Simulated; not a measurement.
# AlIr (Pm-3m): phonons up a ladder of methods, part 2 of 3

Which level is worth its cost for the vibrations of AlIr (Pm-3m)?

DFT PBEsol, scalar-relativistic, plane waves, PAW (the session's first sound run).

So far. Step 3 (Tight relaxation): The forces vanish by symmetry and the pressure is 0.000 GPa, within the tolerances set. The cell now holds 13.35 Å³/atom.

## (4) Phonons at this level, cutoff 420 eV, task phonons by linear response

Phonons at the base level, against which the other rungs are read.

File input.yaml:

```yaml
crystal:
  lattice:
    - [2.9888042097, 0.0, 0.0]
    - [0.0, 2.9888042097, 0.0]
    - [0.0, 0.0, 2.9888042097]
  atoms:
    - { symbol: Al, position: [0.0, 0.0, 0.0] }
    - { symbol: Ir, position: [0.5, 0.5, 0.5] }
kpoints:
  mp_grid: { grid: [16, 16, 16] }
hamiltonian:
  xc: pbesol
scf:
  occupations: { method: methfessel_paxton, width: 0.2 }
output:
  eigenvalues: true
phonons:
  method: dfpt
  qmesh: [2, 2, 2]
  temperatures: { t_max: 1000, t_step: 50 }
  qpath:
    path:
      - [[0.0, 0.0, 0.0], [0.0, 0.5, 0.0], [0.5, 0.5, 0.0], [0.0, 0.0, 0.0], [0.5, 0.5, 0.5], [0.0, 0.5, 0.0]]
      - [[0.5, 0.5, 0.5], [0.5, 0.5, 0.0]]
    npoints: 10
```

Launch:

```bash
$ dft run input.yaml --threads 4 --pin off --max-ram 7168MiB --backend cpu --events-out ev --progress --plain --runs-dir out
```

Numbers of over 12 decimals in the logs are rounded to 6 here.

The log of the run:

```text
[...]
Crystal: 2 atoms, lattice volume = 26.699 Å³
Basis set: ecut = 420 eV, 485 PW (Γ), exchange–correlation on 40×40×40 points (8 copies of the dense FFT grid, shifted against one another)
Bands: 14, of which v1, the nominal top of the filled ones, is band 10 counted from 1 (9 counted from 0)
Symmetry: 48 space group operations
k-points: 165 of 4096
[...]
SCF iter   1: F=—  HF=-12325.434758 eV  |F-HF|=—  |Δ(HF+E_count)|=         —  Δρ=3.52e-3  dr2=1.65e-3  ethr=1.77e-3  ⟨swp⟩=4.2  Hψ=10697  notcnv=0
[...]
SCF iter   7: F=-12325.434689 eV  HF=-12325.434689 eV  |F-HF|=3.64e-12  |Δ(HF+E_count)|=  1.09e-11  S|Δr|=    0.00e0  Δρ=9.49e-8  dr2=6.59e-13  ethr=1.00e-12  ⟨swp⟩=5.0  Hψ=8613  notcnv=0
SCF 1 converged in 7 iterations: F = -12325.434689 eV  dr2 = 6.59e-13
[...]
SCF iter   2: F=-12325.434689 eV  HF=-12325.434689 eV  |F-HF|=1.82e-12  |Δ(HF+E_count)|=   1.42e-9  S|Δr|=    0.00e0  Δρ=1.22e-7  dr2=4.75e-12  ethr=1.00e-12  ⟨swp⟩=2.8  Hψ=9448  notcnv=0
SCF 2 converged in 2 iterations: F = -12325.434689 eV  dr2 = 4.75e-12
phonons: the bands overlap, so this run is a metal and interpolates without the dipole-dipole term. If the crystal is really an insulator or semiconductor, its LO-TO splitting is missing
NSCF: frozen V_eff on 165 k-points
[...]
DFPT response loops at q = (0, 0, 0) (fractional): preconditioner auto → Kerker (q_TF=auto, 2.600 Å⁻¹) (partly filled bands, converged f_vac=0.000); β = 1.00, the filter's whole step (`scf.mixing.beta` (0.50) is not read by the response loops under this deck's `scf.mixing.preconditioner`; to damp them name `kerker` or `kerker_dos`, under which they read `scf.mixing.beta`, and type it under 1.00, their step now; both keys bind the ground state too); Broyden in place of MSR1
[...]
SCF converged after 7 iterations
[...]
Free energy (F): -12325.434689 eV
[...]
Internal energy: -12325.438394 eV  (E = F + TS)
E sigma→0 (E₀):  -12325.435615 eV
Entropy (-TS):   0.003704 eV (1.852 meV/atom)
Fermi energy:    19.016896 eV
[...]
--- Band table (eV; the first three rows and the last of 165) ---
  k-point 0: bands = [... 6 lower, 13.0605, 17.1672, 17.1672, 17.1672, 23.2058, 23.2058, 23.2058, 28.8327]
  k-point 1: bands = [... 6 lower, 13.0938, 17.0607, 17.0607, 17.1776, 22.8031, 23.3699, 23.3699, 28.6130]
  k-point 2: bands = [... 6 lower, 13.1778, 16.7812, 16.7812, 17.2076, 21.8924, 23.8218, 23.8218, 28.0416]
  k-point 164: bands = [... 6 lower, 12.1545, 18.8249, 18.8249, 20.0018, 20.9509, 20.9509, 20.9509, 25.5284]
--- Phonons (Γ-DFPT): 2 representative perturbations + reference (Σ response iterations 6) ---
  ASR residual: 1.057e-4 → 0.000e0 eV/Å²; symmetrization residual: 3.207e-6 eV/Å²
  ASR residual per site (eV/Å²): 1.06e-4 5.05e-5
  Γ frequencies (cm⁻¹): 0.00 0.00 0.00 292.37 292.37 292.37
--- Phonons (arbitrary-q DFPT): 4 irreducible q on the 2×2×2 mesh ---
  q = [0.0000, 0.0000, 0.0000] (star 1, of the zone-centre solve; hermiticity 8.62e-7, symmetrization 8.29e-13): -0.00 0.00 0.00 292.37 292.37 292.37
  q = [0.0000, 0.0000, -0.5000] (star 3, 4 solved perturbations in 2268 linear systems a pass and spin channel, the states on 729 of 4096 k-point pairs; hermiticity 1.88e-8, symmetrization 9.42e-9): 110.90 110.90 176.72 300.81 300.81 440.26
[...]
q = [-0.5000, -0.5000, -0.5000] (star 1, 2 solved perturbations on 405 of 4096 k-point pairs; hermiticity 7.83e-10, symmetrization 3.91e-10): 164.00 164.00 164.00 348.99 348.99 348.99
  sum rule: each row above includes the acoustic sum rule's correction from the zone centre's row sums; it moved no ω² by more than (1.03 cm⁻¹)²
  mesh force constants: q→R imaginary residual 1.70e-17; ASR residual 1.057e-4 → 0.000e0 eV/Å²; symmetrization residual 9.770e-15 eV/Å²
  interpolated dispersion: 62 rows × 6 modes
  density of states and harmonic sums: on the 22×22×22 q-mesh, interpolated from the force constants of a 2×2×2 supercell (no non-analytic term)
  largest difference from the sums on the solved wave vectors: F 6.77e-2 eV, S 1.00e-4 and C_V 3.23e-5 eV/K
  zero-point energy: 0.085934 eV/cell   skipped modes (ω ≤ 0): 3   left out of the sums: 4.70e-5 of the cell's modes: C_V's classical limit lies that fraction below 3 k_B per atom; for a crystal, a wire or a layer, F and S can be off by more, and a phonons.interpolated_qmesh denser along its periods is the remedy for the sampling
```

Wall time 40 s (4 threads of Arm Neoverse V2, shared host); peak memory 0.94 GiB; 2.5 min of CPU time.

In the SCF lines HF is the Harris–Foulkes energy and dr2 the Hartree energy of the density residual, in eV; the loop may stop once dr2 is under the threshold and the program's other checks hold. Hψ counts applications of the Hamiltonian.

This step gave:

| Property | Result |
| --- | --- |
| sum-rule residual before enforcement | 1.06e-4 eV/Å² |
| lowest frequency on the path | 0 cm⁻¹ |
| point group | m-3m |
| highest frequency on the path or at a solved wavevector | 440.3 cm⁻¹ |
| mean frequency | 231 cm⁻¹ |
| highest optical mode at the zone centre (no LO-TO term) | 292.4 cm⁻¹ |
| lowest optical zone-centre mode | 292.4 cm⁻¹ |
| lowest mode on the q mesh (acoustic modes at Γ apart) | 110.9 cm⁻¹ |
| edges of the widest gap between branches, on path and mesh | 176.7, 274.9 cm⁻¹ |

Patterns of degenerate modes are one choice out of their space. The modes at Γ (shares of kinetic energy by element, %):

```
mode  frequency (cm⁻¹)  symmetry  Al %  Ir %
   1               0.0  acoustic    12    88
   2               0.0  acoustic    12    88
   3               0.0  acoustic    12    88
   4             292.4       T1u    88    12
   5             292.4       T1u    88    12
   6             292.4       T1u    88    12
```

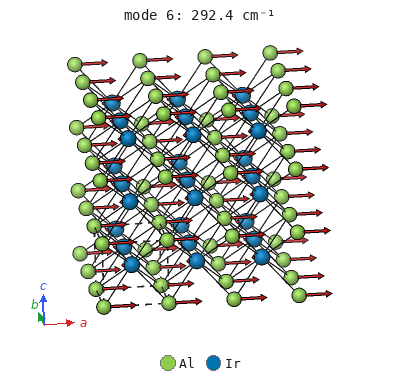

Displacement patterns of mode 6 at Γ; arrows are exaggerated. 3×3×3 cells are drawn. Some periodic images of atoms are drawn too.

Interpolated from a 2×2×2 q mesh, rough between the solved points. Phonon branches along the path, in cm⁻¹:

```
    point  branch 1  branch 2  branch 3  branch 4  branch 5  branch 6
        Γ         0         0         0       292       292       292
        X       111       111       177       301       301       440
        M       124       138       138       275       345       345
        Γ         0         0         0       292       292       292
        R       164       164       164       349       349       349
        X       111       111       177       301       301       440
jump to R       164       164       164       349       349       349
        M       124       138       138       275       345       345
```

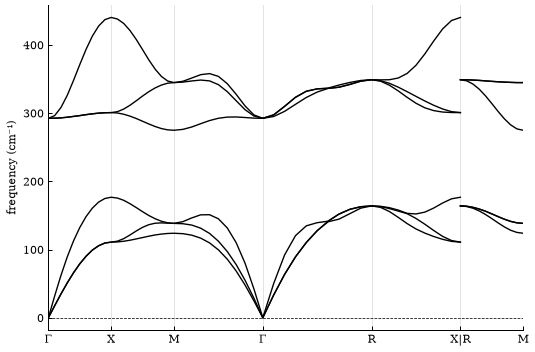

Phonon branches along the path.

Acoustic zeros apart, the lowest mode solved is real, 111 cm⁻¹.

## (5) Relaxation at the next level, cutoff 420 eV, level LDA, PAW

LDA is the simplest rung. It overbinds, so a smaller cell is to be expected. The cell is relaxed at this level first, starting from the base cell; the level goes from PBEsol, PAW to LDA, PAW.

This step: DFT LDA, scalar-relativistic, plane waves, PAW.

input.yaml, the sections that differ from step 4:

```yaml
hamiltonian:
  xc: lda
output:
  forces: true
  stress: true
  eigenvalues: true
relax:
  adjacent_minimum: "off"
  f_tol: 0.001
  max_steps: 60
  cell: { stress_tol: 0.01 }
# crystal, kpoints, scf: as in step 4
# phonons: removed
```

The log of the run:

```text
[...]
Crystal: 2 atoms, lattice volume = 26.699 Å³
Basis set: ecut = 420 eV, 485 PW (Γ)
Bands: 14, of which v1, the nominal top of the filled ones, is band 10 counted from 1 (9 counted from 0)
Symmetry: 48 space group operations
[...]
k-points: 165 of 4096
[...]
k-point 164: bands = [... 6 lower, 12.3046, 19.1177, 19.1177, 20.2686, 21.2755, 21.2755, 21.2755, 25.9531]
--- Relaxed structure (4 steps of the walk, 4 accepted, 1 SCFs on fresh bases) ---
[...]
cell:  # Å, volume = 26.1661 Å³
    - [2.968792, 0, 0]
    - [0, 2.968792, 0.0]
    - [0, 0.0, 2.968792]
  atoms:
    - { symbol: Al, position: [0, 0, 0] }
    - { symbol: Ir, position: [0.500000, 0.500000, 0.500000] }
[key lines of the parts left out:]
SCF converged after 5 iterations
Free energy (F): -12178.175760 eV
Fermi energy:    19.316609 eV
P = ⅓ Tr σ = -0.0042 GPa (-0.042 kbar)
```

It took 3.5 s on 4 threads; peak memory 0.36 GiB; 12 s of CPU time.

Step by step:

```
step  energy less that of the first step (eV)  largest force component (eV/Å)  pressure (GPa)  volume (Å³)
   1                                   0.0000                          0.0000           -5.00        26.70
   2                                  -0.0069                          0.0000            2.44        25.93
   3                                  -0.0086                          0.0000           -0.09        26.17
   4                                  -0.0087                          0.0000            0.00        26.17
  5*                                  -0.0085                          0.0000            0.00        26.17
```

Relaxation steps marked * repeat the geometry before them on a plane-wave basis chosen anew for their cell, so energy and pressure can jump there.

Forces are held to the 48 operations that the run works with; a distortion that breaks them can't arise in this run.

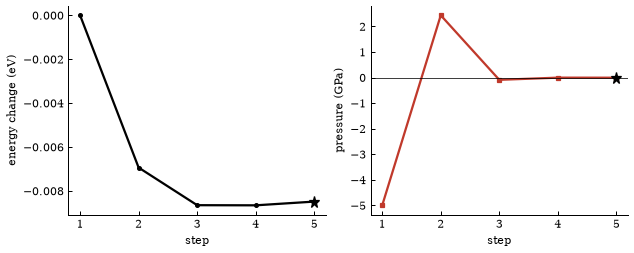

Energy and pressure along the relaxation. Stars mark steps on a basis chosen anew.

| conventional cell, symmetrised | before | after | change |
| --- | --- | --- | --- |
| a (Å) | 2.989 | 2.969 | -0.7 % |
| b (Å) | 2.989 | 2.969 | -0.7 % |
| c (Å) | 2.989 | 2.969 | -0.7 % |
| volume (Å³/atom) | 13.35 | 13.08 | -2.0 % |

The relaxed structure:

```xyz
2
Lattice="2.9688 0.0000 0.0000 0.0000 2.9688 0.0000 0.0000 0.0000 2.9688" Properties=species:S:1:pos:R:3 pbc="T T T"
Al    0.0000    0.0000    0.0000
Ir    1.4844    1.4844    1.4844
```

This step gave:

| Quantity | Value |
| --- | --- |
| pressure | -0.004220 GPa |
| volume per atom | 13.08 Å³ |

The volume is 13.08 Å³/atom, -2.0 % against the base level.

## (6) Phonons at this level, cutoff 420 eV, task phonons by linear response (run 2)

Phonons at this level's own cell.

File input.yaml:

```yaml
crystal:
  lattice:
    - [2.9687922902, 0.0, 0.0]
    - [0.0, 2.9687922902, 0.0]
    - [0.0, 0.0, 2.9687922902]
  atoms:
    - { symbol: Al, position: [0.0, 0.0, 0.0] }
    - { symbol: Ir, position: [0.5, 0.5, 0.5] }
kpoints:
  mp_grid: { grid: [16, 16, 16] }
hamiltonian:
  xc: lda
scf:
  occupations: { method: methfessel_paxton, width: 0.2 }
output:
  eigenvalues: true
phonons:
  method: dfpt
  qmesh: [2, 2, 2]
  temperatures: { t_max: 1000, t_step: 50 }
  qpath:
    path:
      - [[0.0, 0.0, 0.0], [0.0, 0.5, 0.0], [0.5, 0.5, 0.0], [0.0, 0.0, 0.0], [0.5, 0.5, 0.5], [0.0, 0.5, 0.0]]
      - [[0.5, 0.5, 0.5], [0.5, 0.5, 0.0]]
    npoints: 10
```

The log of the run:

```text
[...]
Crystal: 2 atoms, lattice volume = 26.166 Å³
Basis set: ecut = 420 eV, 485 PW (Γ), exchange–correlation on 40×40×40 points (8 copies of the dense FFT grid, shifted against one another)
Bands: 14, of which v1, the nominal top of the filled ones, is band 10 counted from 1 (9 counted from 0)
Symmetry: 48 space group operations
k-points: 165 of 4096
[...]
k-point 164: bands = [... 6 lower, 12.3046, 19.1177, 19.1177, 20.2686, 21.2755, 21.2755, 21.2755, 25.9531]
[...]
ASR residual: 9.750e-6 → 0.000e0 eV/Å²; symmetrization residual: 3.581e-6 eV/Å²
  ASR residual per site (eV/Å²): 1.71e-6 9.75e-6
  Γ frequencies (cm⁻¹): 0.00 0.00 0.00 294.90 294.90 294.90
--- Phonons (arbitrary-q DFPT): 4 irreducible q on the 2×2×2 mesh ---
[...]
interpolated dispersion: 62 rows × 6 modes
[...]
[key lines of the parts left out:]
SCF converged after 7 iterations
Free energy (F): -12178.175760 eV
Fermi energy:    19.316608 eV
```

The job ended after 39 s (4 threads; peak memory 0.92 GiB; 2.4 min of CPU time).

The highest optical mode at the zone centre (no LO-TO term) is 294.9 cm⁻¹, +2.5 cm⁻¹ against the base run, at a volume -2.0 % from the base. Acoustic zeros apart, the lowest mode solved is real, 112 cm⁻¹.

## (7) Relaxation at the next level, cutoff 925.187 eV, level BLYP, NC

BLYP is a GGA built for molecules and tends to give solids large cells. Norm-conserving potentials are used, which need a higher cutoff. The cell is relaxed at this level first, starting from the base cell; the level goes from PBEsol, PAW to BLYP, NC, with a cutoff of 925 eV. More than one thing changes, so a shift can't be laid on one alone.

This step: DFT BLYP, scalar-relativistic, plane waves, norm-conserving pseudopotentials.

File input.yaml:

```yaml
crystal:
  lattice:
    - [2.9888042097, 0.0, 0.0]
    - [0.0, 2.9888042097, 0.0]
    - [0.0, 0.0, 2.9888042097]
  atoms:
    - { symbol: Al, position: [0.0, 0.0, 0.0] }
    - { symbol: Ir, position: [0.5, 0.5, 0.5] }
kpoints:
  mp_grid: { grid: [16, 16, 16] }
hamiltonian:
  xc: blyp
  pseudopotentials: { kind: nc }
scf:
  occupations: { method: methfessel_paxton, width: 0.2 }
output:
  forces: true
  stress: true
  eigenvalues: true
relax:
  adjacent_minimum: "off"
  f_tol: 0.001
  max_steps: 60
  cell: { stress_tol: 0.01 }
```

The log of the run:

```text
[...]
Crystal: 2 atoms, lattice volume = 26.699 Å³
Basis set: ecut = 925.187132 eV, 1743 PW (Γ), exchange–correlation on 60×60×60 points (8 copies of the dense FFT grid, shifted against one another)
Bands: 14, of which v1, the nominal top of the filled ones, is band 10 counted from 1 (9 counted from 0)
Symmetry: 48 space group operations
[...]
k-points: 165 of 4096
[...]
k-point 164: bands = [... 6 lower, 11.9985, 18.0822, 18.0822, 18.9002, 20.4386, 20.4386, 20.4386, 24.1301]
--- Relaxed structure (5 steps of the walk, 5 accepted, 2 SCFs on fresh bases) ---
[...]
cell:  # Å, volume = 28.4288 Å³
    - [3.052012, 0, 0.0]
    - [0, 3.052012, 0]
    - [0, 0, 3.052012]
  atoms:
    - { symbol: Al, position: [0, 0, 0] }
    - { symbol: Ir, position: [0.5, 0.5, 0.5] }
[key lines of the parts left out:]
SCF converged after 5 iterations
Free energy (F): -3755.343908 eV
Fermi energy:    18.301367 eV
P = ⅓ Tr σ = 0.0000 GPa (0.000 kbar)
```

The job ended after 16 s (4 threads; peak memory 0.43 GiB; 62 s of CPU time).

The steps of the relaxation:

```csv
step,energy less that of the first step (eV),largest force component (eV/Å),pressure (GPa),volume (Å³)
1,0.0000,0.0000,14.76,26.70
2,-0.0654,0.0000,-4.35,29.07
3,-0.0744,0.0000,-0.50,28.49
4,-0.0745,0.0000,0.00,28.42
5*,-0.0750,0.0000,0.04,28.42
6,-0.0750,0.0000,0.00,28.43
7*,-0.0750,0.0000,0.00,28.43
```

Relaxation steps marked * repeat the geometry before them on a plane-wave basis chosen anew for their cell, so energy and pressure can jump there.

The run keeps the 48 symmetry operations that it works with, so distortions that break them were not tested.

| conventional cell, symmetrised | before | after | change |
| --- | --- | --- | --- |
| a (Å) | 2.989 | 3.052 | +2.1 % |
| b (Å) | 2.989 | 3.052 | +2.1 % |
| c (Å) | 2.989 | 3.052 | +2.1 % |
| volume (Å³/atom) | 13.35 | 14.21 | +6.5 % |

The relaxed structure:

```
Al Ir
1.0
     3.05201    0.00000    0.00000
     0.00000    3.05201    0.00000
     0.00000    0.00000    3.05201
Al Ir
1 1
Cartesian
  0.0000 0.0000 0.0000
  1.5260 1.5260 1.5260
```

The volume is 14.21 Å³/atom, +6.5 % against the base level.

The cell grew by 6.5 % in volume.

## (8) Phonons at this level, cutoff 925.187 eV, task phonons by linear response

Phonons at this level's own cell.

input.yaml, the sections that differ from step 7:

```yaml
crystal:
  lattice:
    - [3.0520115254, 0.0, 0.0]
    - [0.0, 3.0520115254, 0.0]
    - [0.0, 0.0, 3.0520115254]
  atoms:
    - { symbol: Al, position: [0.0, 0.0, 0.0] }
    - { symbol: Ir, position: [0.5, 0.5, 0.5] }
output:
  eigenvalues: true
phonons:
  method: dfpt
  qmesh: [2, 2, 2]
  temperatures: { t_max: 1000, t_step: 50 }
  qpath:
    path:
      - [[0.0, 0.0, 0.0], [0.0, 0.5, 0.0], [0.5, 0.5, 0.0], [0.0, 0.0, 0.0], [0.5, 0.5, 0.5], [0.0, 0.5, 0.0]]
      - [[0.5, 0.5, 0.5], [0.5, 0.5, 0.0]]
    npoints: 10
# kpoints, hamiltonian, scf: as in step 7
# relax: removed
```

The log of the run:

```text
[...]
Crystal: 2 atoms, lattice volume = 28.429 Å³
Basis set: ecut = 925.187132 eV, 1839 PW (Γ), exchange–correlation on 64×64×64 points (8 copies of the dense FFT grid, shifted against one another)
Bands: 14, of which v1, the nominal top of the filled ones, is band 10 counted from 1 (9 counted from 0)
Symmetry: 48 space group operations
k-points: 165 of 4096
[...]
k-point 164: bands = [... 6 lower, 11.9985, 18.0822, 18.0822, 18.9002, 20.4386, 20.4386, 20.4386, 24.1301]
[...]
ASR residual: 2.810e-4 → 0.000e0 eV/Å²; symmetrization residual: 1.152e-6 eV/Å²
  ASR residual per site (eV/Å²): 1.50e-7 2.81e-4
  Γ frequencies (cm⁻¹): 0.00 0.00 0.00 240.27 240.27 240.27
--- Phonons (arbitrary-q DFPT): 4 irreducible q on the 2×2×2 mesh ---
[...]
interpolated dispersion: 62 rows × 6 modes
[...]
[key lines of the parts left out:]
SCF converged after 9 iterations
Free energy (F): -3755.343908 eV
Fermi energy:    18.301367 eV
```

Wall time 1.9 min (4 threads); peak memory 2 GiB.

The highest optical mode at the zone centre (no LO-TO term) is 240.3 cm⁻¹, -52.1 cm⁻¹ against the base run, at a volume +6.5 % from the base. Acoustic zeros apart, the lowest mode solved is real, 84.6 cm⁻¹.

## (9) Relaxation at the next level, cutoff 500 eV, level r2SCAN+rVV10, PAW

The meta-GGA r2SCAN uses the kinetic energy density and often gives cells nearer experiment than a GGA. The rVV10 kernel adds long-range dispersion to the meta-GGA, which matters where layers or molecules are weakly bound. The cell is relaxed at this level first, starting from the base cell; the level goes from PBEsol, PAW to r2SCAN+rVV10, PAW, with a cutoff of 500 eV. More than one thing changes, so a shift can't be laid on one alone.

This step: DFT r2SCAN+rVV10, scalar-relativistic, plane waves, PAW.

File input.yaml:

```yaml
crystal:
  lattice:
    - [2.9888042097, 0.0, 0.0]
    - [0.0, 2.9888042097, 0.0]
    - [0.0, 0.0, 2.9888042097]
  atoms:
    - { symbol: Al, position: [0.0, 0.0, 0.0] }
    - { symbol: Ir, position: [0.5, 0.5, 0.5] }
kpoints:
  mp_grid: { grid: [16, 16, 16] }
hamiltonian:
  xc: r2scan
  dispersion: rvv10
scf:
  occupations: { method: methfessel_paxton, width: 0.2 }
output:
  forces: true
  stress: true
  eigenvalues: true
relax:
  adjacent_minimum: "off"
  f_tol: 0.001
  max_steps: 60
  cell: { stress_tol: 0.01 }
```

The log of the run:

```text
[...]
Crystal: 2 atoms, lattice volume = 26.699 Å³
Basis set: ecut = 500 eV, 691 PW (Γ), exchange–correlation on 100×100×100 points (64 copies of the dense FFT grid, shifted against one another)
Bands: 14, of which v1, the nominal top of the filled ones, is band 10 counted from 1 (9 counted from 0)
Symmetry: 48 space group operations
[...]
k-points: 165 of 4096
[...]
k-point 164: bands = [... 6 lower, 11.7945, 18.9821, 18.9821, 20.6346, 21.0985, 21.0985, 21.0985, 26.1799]
--- Relaxed structure (3 steps of the walk, 3 accepted, 1 SCFs on fresh bases) ---
[...]
cell:  # Å, volume = 26.6212 Å³
    - [2.985906, 0, 0]
    - [0, 2.985906, 0]
    - [0, 0, 2.985906]
  atoms:
    - { symbol: Al, position: [0, 0, 0] }
    - { symbol: Ir, position: [0.5, 0.5, 0.5] }
[key lines of the parts left out:]
SCF converged after 6 iterations
Free energy (F): -12487.886826 eV
Fermi energy:    19.158442 eV
P = ⅓ Tr σ = -0.0029 GPa (-0.029 kbar)
```

The job ended after 8.1 s (4 threads; peak memory 0.47 GiB).

Little changed from the start: no atom moved by 0.005 Å and no cell edge by 0.1 %.

The volume is 13.31 Å³/atom, -0.3 % against the base level.

(Part 2 of 3 ends here.)

[Logs are printed without paths, hosts, clocks, repeated set-up lines and the standing remarks that a program may print on its own settings, such as how far it seeks lower states.]

[Hosts, paths, dates, database ids (printed as entryN), source tags and the programs' standing remarks are cut or masked in the printed files.]
